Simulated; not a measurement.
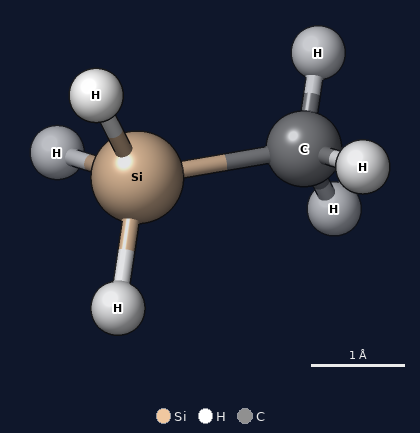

**Figure 1.** The input geometry (ball-and-stick view, seen at a tilt).

# CH₆Si: single-point calculation

The run: single-point calculation of CH₆Si. Method and program: RKS BHLYP-D4/def2-TZVPP.

The geometry comes from this level: PBE0-D4/def2-TZVP.

### Input
```yaml
crystal:
  periodic: [false, false, false]
  atoms:
    - {symbol: Si, position_ang: [-0.210011, 0.266216, 0.266479]}
    - {symbol: H, position_ang: [0.736565, -0.881544, 0.299920]}
    - {symbol: H, position_ang: [-1.542324, -0.242097, -0.159037]}
    - {symbol: H, position_ang: [0.267796, 1.233275, -0.758699]}
    - {symbol: C, position_ang: [-0.318947, 1.082692, 1.946084]}
    - {symbol: H, position_ang: [-0.670187, 0.374318, 2.699587]}
    - {symbol: H, position_ang: [-1.012694, 1.925969, 1.923272]}
    - {symbol: H, position_ang: [0.658481, 1.455514, 2.260050]}
basis:
  gaussian: {orbitals: def2-TZVPP}
hamiltonian: {xc: {name: BHLYP}, dispersion: d4}
```

Run as:
```bash
dft run in.yaml --threads 4 --pin off --events-out ev --progress --plain --max-ram 9574MiB
```

### The program's output
```
Functional definition: BHLYP
  name "BHLYP"
  cite "Becke, J. Chem. Phys. 98, 1372 (1993) doi:10.1063/1.464304"
  cite "Becke, Phys. Rev. A 38, 3098 (1988) doi:10.1103/PhysRevA.38.3098"
  cite "Lee, Yang & Parr, Phys. Rev. B 37, 785 (1988) doi:10.1103/PhysRevB.37.785"
  parameter a = 0.5
  exchange = (1 - a)*b88_x + a*exact_x
  correlation = lyp_c
885 factors; their error is unknown
mean field evaluation 1: about -9009.1853 eV, gradient 3.8e1 eV
mean field evaluation 2: about -9009.9119 eV, gradient 3.2e1 eV
mean field evaluation 4: about -9012.4745 eV, gradient 3.0e-1 eV
mean field evaluation 8: about -9012.5208 eV, gradient 8.7e-3 eV
mean field -9012.52077255 eV, -331.2040294851 hartree, gradient 2.6e-5 eV, S^2 0.000000; 0 other end points of the search recorded, 0 dependent functions left out
reference -9012.52093714 eV, -331.2040355338 hartree; 13, 13 occupied and 144, 144 virtual orbitals, 885 factors
Total energy: -9012.63906411 eV, -331.2083766200 hartree
```

### Results in brief

```tsv
quantity	value
outcome	converged
total energy	−9012.6391 eV
mean-field energy	−9012.5209 eV
dispersion energy	−0.1181 eV
SCF solution under orbital rotations	stable
hardware	4 threads of Arm Neoverse V1, 23 GiB of memory available, shared host
wall time	0.8 s (CPU time 2.8 s)
peak memory	0.51 GiB
```
